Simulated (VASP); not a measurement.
# YNiC2: cell size against the level of theory, part 2 of 8

How close do the usual functionals, with and without dispersion, come to the cell of YNiC2? The start is a computed cell from the Materials Project.

VASP 6.6.1, plane waves and PAW; the level of theory is named at each step.

Still holding for the runs below: The k-mesh is coarse for a metal. A U on the itinerant d states of such a compound is hard to justify; it moves the bands at the Fermi level.

So far. Step 2 (Magnetic order: ferromagnetic): The moments fall under 0.1 μB, and the mesh shows no gap.

### Step 3. Magnetic order: antiferromagnetic, q = (0, 0, 1/2)

This step: LDA, DFT+U (Ni d 4 eV), spin-polarised from an antiferromagnetic start; plane waves and PAW (Y_sv, Ni, C) (VASP 6.6.1).

System of this step: YNiC2. It takes space group Amm2 (No. 38, orthorhombic). Conventional cell: a = 3.611 Å, b = 4.486 Å, c = 5.982 Å, α = 90.00°, β = 90.00°, γ = 90.00°. Y has 8 C at 2.64 to 2.67 Å and 6 Ni at 2.95 Å nearest. Nearest to Ni lie 4 C at 1.93 to 1.98 Å and 6 Y at 2.95 Å. C has 1 C at 1.37 Å and 2 Ni at 1.93 to 1.98 Å and 4 Y at 2.64 to 2.67 Å nearest. Nearest to C lie 1 C at 1.37 Å and 2 Ni at 1.93 to 1.98 Å and 4 Y at 2.64 to 2.67 Å. Farther neighbours are not listed.

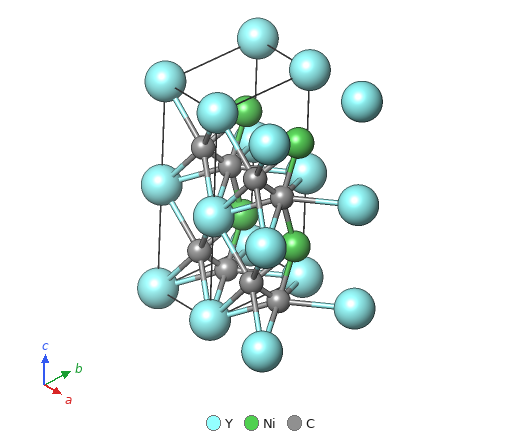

The cell of this step (yttrium teal, nickel green, carbon grey). Bonds to atoms that aren't drawn are left out. 2×1×1 cells are drawn. Some periodic images of atoms are drawn too.

Next, a pattern with opposite moments, which needs a doubled cell; q is given in the reciprocal vectors of the primitive cell.

Input file INCAR:

```
SYSTEM = YNiC2
PREC = Accurate
ENCUT = 520
EDIFF = 1E-06
NELM = 100
ISMEAR = -1
SIGMA = 0.05
LREAL = .FALSE.
ALGO = Normal
GGA = CA
NBANDS = 41
ISPIN = 2
MAGMOM = 0 0 1 -1 0 0 0 0
LDAU = .TRUE.
LDAUTYPE = 2
LDAUL = -1 2 -1
LDAUU = 0 4 0
LDAUJ = 0 0 0
LDAUPRINT = 1
LASPH = .TRUE.
LMAXMIX = 4
LORBIT = 11
LWAVE = .FALSE.
LCHARG = .FALSE.
KPAR = 8
ISIF = 2
```

Input file POSCAR:

```
YNiC2
1.0
    3.6105177600      0.0000000000      0.0000000000
    0.0000000000      2.2427958100      2.9912346600
    0.0000000000     -4.4855916200      5.9824693200
Y Ni C
2 2 4
Direct
    0.0000000000      0.0031364700      0.0015682350
    0.0000000000      0.0031364700      0.5015682350
    0.5000000000      0.6134320900      0.3067160450
    0.5000000000      0.6134320900      0.8067160450
    0.5000000000      0.4558403800      0.0752955300
    0.5000000000      0.4558403800      0.5752955300
    0.5000000000      0.1505910600      0.2279201900
    0.5000000000      0.1505910600      0.7279201900
```

Input file KPOINTS:

```
Automatic mesh
0
Gamma
6 6 3
0 0 0
```

PAW data sets: Y_sv, Ni and C (PBE family, release 64).

Run with:

```sh
mpirun -np 8 vasp_std
```

Output:

```text
[banner, memory and clock lines left out]
running    8 mpi-ranks, on    1 nodes
 distrk:  each k-point on    1 cores,    8 groups
 distr:  one band on    1 cores,    1 groups

 POSCAR found type information on POSCAR Y NiC
 POSCAR found :  3 types and       8 ions
 [... a notice as in an earlier step ...]

 [... a notice as in an earlier step ...]

 LDA part: xc-table for (Slater(with rela. corr.)+CA(PZ))
 , standard interpolation
|                                                                             |
|           W    W    AA    RRRRR   N    N  II  N    N   GGGG   !!!           |
|           W    W   A  A   R    R  NN   N  II  NN   N  G    G  !!!           |
|           W    W  A    A  R    R  N N  N  II  N N  N  G       !!!           |
|           W WW W  AAAAAA  RRRRR   N  N N  II  N  N N  G  GGG   !            |
|           WW  WW  A    A  R   R   N   NN  II  N   NN  G    G                |
|           W    W  A    A  R    R  N    N  II  N    N   GGGG   !!!           |
|                                                                             |
|     Your reciprocal lattice and k-lattice belong to different lattice       |
|     classes:                                                                |
|                                                                             |
|        The reciprocal lattice is simple monoclinic,                         |
|        whereas your k-lattice is base centered orthorhombic.                |
|                                                                             |
|     Results are often still useful ...                                      |
|                                                                             |

 POSCAR, INCAR and KPOINTS ok, starting setup
 FFT: planning ... GRIDC
 FFT: planning ... GRID_SOFT
 FFT: planning ... GRID
 WAVECAR not read
 entering main loop
       N       E                     dE             d eps       ncg     rms          rms(c)
DAV:   1     0.466026828821E+03    0.46603E+03   -0.26924E+04  6560   0.159E+03
DAV:   2    -0.164092626415E+02   -0.48244E+03   -0.45653E+03  6726   0.401E+02
DAV:   3    -0.723042536554E+02   -0.55895E+02   -0.53809E+02  8485   0.134E+02
DAV:   4    -0.760198341611E+02   -0.37156E+01   -0.36754E+01  9550   0.302E+01
DAV:   5    -0.762157441683E+02   -0.19591E+00   -0.19568E+00  9832   0.633E+00    0.502E+01
DAV:   6    -0.787131049800E+02   -0.24974E+01   -0.11297E+02  8559   0.136E+02    0.432E+01
DAV:   7    -0.659508524799E+02    0.12762E+02   -0.53940E+01  8941   0.114E+02    0.282E+01
DAV:   8    -0.671658073119E+02   -0.12150E+01   -0.12280E+01 10772   0.176E+01    0.223E+01
DAV:   9    -0.668409462495E+02    0.32486E+00   -0.88822E+00  8293   0.419E+01    0.109E+01
DAV:  10    -0.663385206144E+02    0.50243E+00   -0.18455E+00  7951   0.221E+01    0.391E+00
DAV:  11    -0.663353301171E+02    0.31905E-02   -0.16166E-01 10096   0.315E+00    0.237E+00
DAV:  12    -0.663397516944E+02   -0.44216E-02   -0.23041E-02  9354   0.129E+00    0.132E+00
DAV:  13    -0.663343318599E+02    0.54198E-02   -0.95235E-03  9856   0.142E+00    0.453E-01
DAV:  14    -0.663343863084E+02   -0.54448E-04   -0.16732E-03  8931   0.198E-01    0.279E-01
DAV:  15    -0.663343001861E+02    0.86122E-04   -0.15924E-04 10111   0.156E-01    0.148E-01
DAV:  16    -0.663342527156E+02    0.47471E-04   -0.19162E-04  8614   0.182E-01    0.229E-02
DAV:  17    -0.663342575921E+02   -0.48765E-05   -0.49944E-05  8040   0.373E-02    0.117E-02
DAV:  18    -0.663342582335E+02   -0.64134E-06   -0.26149E-06  5979   0.176E-02
   1 F= -.66334258E+02 E0= -.66323095E+02  d E =-.223274E-01  mag=     0.0000
```

Wall time 57 s (8 MPI ranks of AMD EPYC 7R43, shared host); peak memory 2.9 GiB.

From OUTCAR (step 3):

```text
  LATTYP: Found a simple monoclinic cell.
 ALAT       =     3.7386652480
 B/A-ratio  =     0.9657237331
 C/A-ratio  =     1.9695086736
 COS(beta)  =    -0.2231430679

 Subroutine GETGRP returns: Found  2 space group operations
 (whereof  2 operations were pure point group operations)

The static configuration has the point symmetry C_1h.

 Found     40 irreducible k-points:

   k-points           NKPTS =     40   k-points in BZ     NKDIM =     40   number of bands    NBANDS=     41

   dimension x,y,z NGX =    28 NGY =   28 NGZ =   56
   dimension x,y,z NGXF=    56 NGYF=   56 NGZF=  112

   ENCUT  =  520.0 eV  38.22 Ry    6.18 a.u.   6.71  6.95 13.90*2*pi/ulx,y,z

   NELECT =      58.0000    total number of electrons

atom =   3  type =  2  l = 2

 onsite density matrix

spin component  1

  0.8797  0.0000 -0.0000  0.0000  0.0000
  0.0000  0.7642 -0.0000  0.0000 -0.0000
 -0.0000 -0.0000  0.8914  0.0000  0.0172
  0.0000  0.0000  0.0000  0.9282  0.0000
  0.0000 -0.0000  0.0172  0.0000  0.8863

spin component  2

  0.8797  0.0000 -0.0000  0.0000  0.0000
  0.0000  0.7642  0.0000  0.0000  0.0000
 -0.0000  0.0000  0.8914  0.0000  0.0172
  0.0000  0.0000  0.0000  0.9283  0.0000
  0.0000  0.0000  0.0172  0.0000  0.8863

 occupancies and eigenvectors

  o =  0.7642  v =  0.0000  0.0000  0.0000  0.0000  0.0000  0.0000 -1.0000  0.0000 -0.0000  0.0000      0.0000  0.0000  0.0000  0.0000  0.0000  0.0000  0.0000  0.0000  0.0000  0.0000
  o =  0.7642  v =  0.0000 -1.0000 -0.0000  0.0000 -0.0000  0.0000  0.0000  0.0000  0.0000  0.0000      0.0000  0.0000  0.0000  0.0000  0.0000  0.0000  0.0000  0.0000  0.0000  0.0000
  o =  0.8715  v =  0.0000  0.0000  0.0000  0.0000  0.0000 -0.0000  0.0000 -0.6525 -0.0000  0.7578      0.0000  0.0000  0.0000  0.0000  0.0000  0.0000  0.0000  0.0000  0.0000  0.0000
  o =  0.8715  v = -0.0000 -0.0000 -0.6525 -0.0000  0.7577  0.0000  0.0000  0.0000  0.0000  0.0000      0.0000  0.0000  0.0000  0.0000  0.0000  0.0000  0.0000  0.0000  0.0000  0.0000
  o =  0.8797  v =  1.0000  0.0000 -0.0000 -0.0000  0.0000  0.0000  0.0000  0.0000  0.0000  0.0000      0.0000  0.0000  0.0000  0.0000  0.0000  0.0000  0.0000  0.0000  0.0000  0.0000
  o =  0.8797  v =  0.0000  0.0000  0.0000  0.0000  0.0000  1.0000  0.0000 -0.0000 -0.0000  0.0000      0.0000  0.0000  0.0000  0.0000  0.0000  0.0000  0.0000  0.0000  0.0000  0.0000
  o =  0.9063  v =  0.0000  0.0000  0.0000  0.0000  0.0000  0.0000  0.0000  0.7578 -0.0000  0.6525      0.0000  0.0000  0.0000  0.0000  0.0000  0.0000  0.0000  0.0000  0.0000  0.0000
  o =  0.9063  v =  0.0000 -0.0000  0.7577 -0.0000  0.6525  0.0000  0.0000  0.0000  0.0000  0.0000      0.0000  0.0000  0.0000  0.0000  0.0000  0.0000  0.0000  0.0000  0.0000  0.0000
  o =  0.9282  v = -0.0000 -0.0000 -0.0000 -1.0000 -0.0000  0.0000  0.0000  0.0000  0.0000  0.0000      0.0000  0.0000  0.0000  0.0000  0.0000  0.0000  0.0000  0.0000  0.0000  0.0000
  o =  0.9283  v =  0.0000  0.0000  0.0000  0.0000  0.0000 -0.0000  0.0000 -0.0000 -1.0000 -0.0000      0.0000  0.0000  0.0000  0.0000  0.0000  0.0000  0.0000  0.0000  0.0000  0.0000

atom =   4  type =  2  l = 2

 onsite density matrix

spin component  1

spin component  2

 occupancies and eigenvectors

  o =  0.7642  v =  0.0000 -1.0000  0.0000 -0.0000  0.0000  0.0000  0.0000  0.0000  0.0000  0.0000      0.0000  0.0000  0.0000  0.0000  0.0000  0.0000  0.0000  0.0000  0.0000  0.0000
  o =  0.7642  v =  0.0000  0.0000  0.0000  0.0000  0.0000  0.0000 -1.0000 -0.0000  0.0000 -0.0000      0.0000  0.0000  0.0000  0.0000  0.0000  0.0000  0.0000  0.0000  0.0000  0.0000
  o =  0.8715  v = -0.0000  0.0000 -0.6525  0.0000  0.7578  0.0000  0.0000  0.0000  0.0000  0.0000      0.0000  0.0000  0.0000  0.0000  0.0000  0.0000  0.0000  0.0000  0.0000  0.0000
  o =  0.8715  v =  0.0000  0.0000  0.0000  0.0000  0.0000 -0.0000 -0.0000 -0.6525 -0.0000  0.7577      0.0000  0.0000  0.0000  0.0000  0.0000  0.0000  0.0000  0.0000  0.0000  0.0000
  o =  0.8797  v =  0.0000  0.0000  0.0000  0.0000  0.0000  1.0000  0.0000 -0.0000 -0.0000  0.0000      0.0000  0.0000  0.0000  0.0000  0.0000  0.0000  0.0000  0.0000  0.0000  0.0000
  o =  0.8797  v =  1.0000  0.0000 -0.0000 -0.0000  0.0000  0.0000  0.0000  0.0000  0.0000  0.0000      0.0000  0.0000  0.0000  0.0000  0.0000  0.0000  0.0000  0.0000  0.0000  0.0000
  o =  0.9063  v =  0.0000  0.0000  0.7578  0.0000  0.6525  0.0000  0.0000  0.0000  0.0000  0.0000      0.0000  0.0000  0.0000  0.0000  0.0000  0.0000  0.0000  0.0000  0.0000  0.0000
  o =  0.9063  v =  0.0000  0.0000  0.0000  0.0000  0.0000  0.0000 -0.0000  0.7577 -0.0000  0.6525      0.0000  0.0000  0.0000  0.0000  0.0000  0.0000  0.0000  0.0000  0.0000  0.0000
  o =  0.9282  v =  0.0000  0.0000  0.0000  0.0000  0.0000 -0.0000 -0.0000 -0.0000 -1.0000 -0.0000      0.0000  0.0000  0.0000  0.0000  0.0000  0.0000  0.0000  0.0000  0.0000  0.0000
  o =  0.9283  v = -0.0000  0.0000 -0.0000 -1.0000 -0.0000  0.0000  0.0000  0.0000  0.0000  0.0000      0.0000  0.0000  0.0000  0.0000  0.0000  0.0000  0.0000  0.0000  0.0000  0.0000

 E-fermi :   6.4490

 spin component 1
 k-point     1 :       0.0000    0.0000    0.0000
  band No.  band energies     occupation
    ...
     24       3.5169      1.00000
     25       4.0800      1.00000
     26       4.5247      1.00000
     27       4.7298      1.00000
     28       5.0062      1.00000
     29       6.6011      0.04559
     30       6.7815      0.00129
     31       6.9955      0.00002
     32       7.7679      0.00000
     33       8.4007      0.00000
    ...

 k-point     2 :       0.1667    0.0000    0.0000
  band No.  band energies     occupation
    ...
     25       3.9989      1.00000
     26       4.3131      1.00000
     27       4.8219      1.00000
     28       5.1338      1.00000
     29       6.2974      0.95397
     30       6.6715      0.01154
     31       7.2568      0.00000
     32       7.6620      0.00000
     33       7.8627      0.00000
     34       9.0281      0.00000
    ...

 k-point     3 :       0.3333    0.0000    0.0000
  band No.  band energies     occupation
    ...
     26       4.0659      1.00000
     27       4.8830      1.00000
     28       5.3977      1.00000
     29       5.6831      1.00000
     30       6.1364      0.99808
     31       6.7017      0.00635
     32       8.0665      0.00000
     33       8.3926      0.00000
     34       9.2736      0.00000
     35       9.4876      0.00000
    ...

 k-point     4 :       0.5000    0.0000    0.0000
  band No.  band energies     occupation
    ...
     26       4.2096      1.00000
     27       4.8921      1.00000
     28       5.2850      1.00000
     29       5.5360      1.00000
     30       5.6889      1.00000
     31       6.5353      0.15112
     32       8.3078      0.00000
     33       9.0007      0.00000
     34       9.2467      0.00000
     35      10.1752      0.00000
    ...

  Total       -5.4314384     -6.3907006     -7.1920839      0.0000000      0.0000636      0.0000000
  in kB      -89.8164210   -105.6791606   -118.9311528      0.0000000      0.0010513      0.0000000
  external PRESSURE =    -104.8089115 kB  Pullay stress =       0.0000000 kB

  energy-cutoff  :      520.00
  volume of cell :       96.89
      direct lattice vectors                 reciprocal lattice vectors
     3.610517760  0.000000000  0.000000000     0.276968586  0.000000000  0.000000000
     0.000000000  2.242795810  2.991234660     0.000000000  0.222936033  0.167155057
     0.000000000 -4.485591620  5.982469320     0.000000000 -0.111468016  0.083577528

 POSITION                                       TOTAL-FORCE (eV/Angst)
 -----------------------------------------------------------------------------------
      0.00000      0.00000      0.01876         0.000000     -0.000025     -0.003842
      0.00000     -2.24280      3.01000         0.000000     -0.000025     -0.003842
      1.80526      0.00000      3.66984         0.000000     -0.000006     -0.146932
      1.80526     -2.24280      6.66107         0.000000     -0.000006     -0.146932
      1.80526      0.68461      1.81398         0.000000     -0.121636      0.075385
      1.80526     -1.55818      4.80521         0.000000     -0.121636      0.075385
      1.80526     -0.68461      1.81398         0.000000      0.121668      0.075389
      1.80526     -2.92741      4.80521         0.000000      0.121668      0.075389
 -----------------------------------------------------------------------------------
    total drift:                                0.000000      0.000023      0.000755

  FREE ENERGIE OF THE ION-ELECTRON SYSTEM (eV)
  ---------------------------------------------------
  free  energy   TOTEN  =       -66.3342582335 eV

  energy  without entropy=      -66.3119308427  energy(sigma->0) =      -66.32309454

 total charge
# of ion       s       p       d       f       tot
--------------------------------------------------
    1        2.172   6.413   1.041   0.068   9.694
    2        2.172   6.413   1.041   0.068   9.694
    3        0.519   0.707   8.660   0.000   9.886
    4        0.519   0.707   8.660   0.000   9.886
    5        0.853   1.588   0.000   0.000   2.442
    6        0.853   1.588   0.000   0.000   2.442
    7        0.853   1.588   0.000   0.000   2.442
    8        0.853   1.588   0.000   0.000   2.442
--------------------------------------------------
tot          8.797  20.593  19.403   0.135  48.927

 magnetization (x)
# of ion       s       p       d       f       tot
--------------------------------------------------
    1        0.000   0.000   0.000   0.000   0.000
    2       -0.000  -0.000  -0.000  -0.000  -0.000
    3       -0.000  -0.000   0.000   0.000   0.000
    4        0.000   0.000  -0.000   0.000  -0.000
    5        0.000   0.000   0.000   0.000   0.000
    6       -0.000  -0.000   0.000   0.000  -0.000
    7       -0.000  -0.000   0.000   0.000  -0.000
    8        0.000   0.000   0.000   0.000   0.000
--------------------------------------------------
tot          0.000   0.000   0.000   0.000   0.000

[... 6 further parts left out ...]
```

At this level the cell is under a tension of 10.5 GPa, so at these settings it is away from equilibrium.

This step gave:

| Property | Result |
| --- | --- |
| SCF cycles | 18 |
| electrons | 58 |
| bands | 41 |
| irreducible k-points | 40 |
| symmetry operations | 2 |
| free energy (TOTEN) | -66.3343 eV |
| energy at zero smearing | -66.3231 eV |
| pressure | -10.48 GPa |

The spin moment in the PAW sphere vanishes on all atoms.

Force by atom:

```tsv
atom	x (eV/Å)	y (eV/Å)	z (eV/Å)	size
Y1	0.000	0.000	-0.004	0.004
Y2	0.000	0.000	-0.004	0.004
Ni3	0.000	0.000	-0.147	0.147
Ni4	0.000	0.000	-0.147	0.147
C5	0.000	-0.122	0.075	0.143
C6	0.000	-0.122	0.075	0.143
C7	0.000	0.122	0.075	0.143
C8	0.000	0.122	0.075	0.143
```

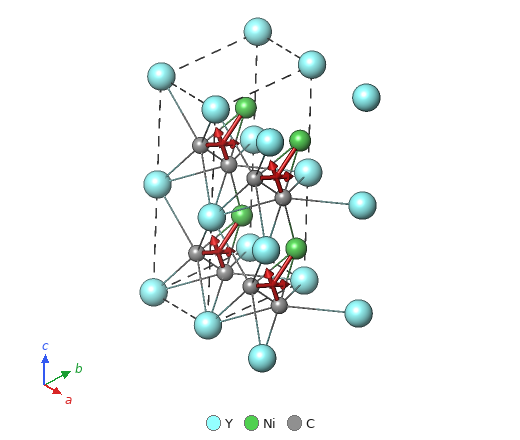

Force as arrows, the longest 0.147 eV/Å. Bonds to atoms that aren't drawn are left out. 2×1×1 cells are drawn. Some periodic images of atoms are drawn too.

The energy lies -0.0 meV an atom from the first pattern, a difference of sampling, since both runs hold the same state. The moments fall under 0.1 μB, and the mesh shows no gap.

[end of part 2 of 8]

[Lines on the potential files, build, host, timing and source positions are cut from VASP's logs without a mark.]

[Logs are printed without paths, hosts, clocks, repeated set-up lines and the standing remarks that a program may print on its own settings, such as how far it seeks lower states.]

[Hosts, paths, dates, database ids (printed as entryN), source tags and the programs' standing remarks are cut or masked in the printed files.]

[A measured line is paired with the nearest computed mode of its activity, which favours agreement.]

[In band tables of VASP the shares of atoms and orbitals are scaled to a sum of 1 inside the atoms' spheres.]
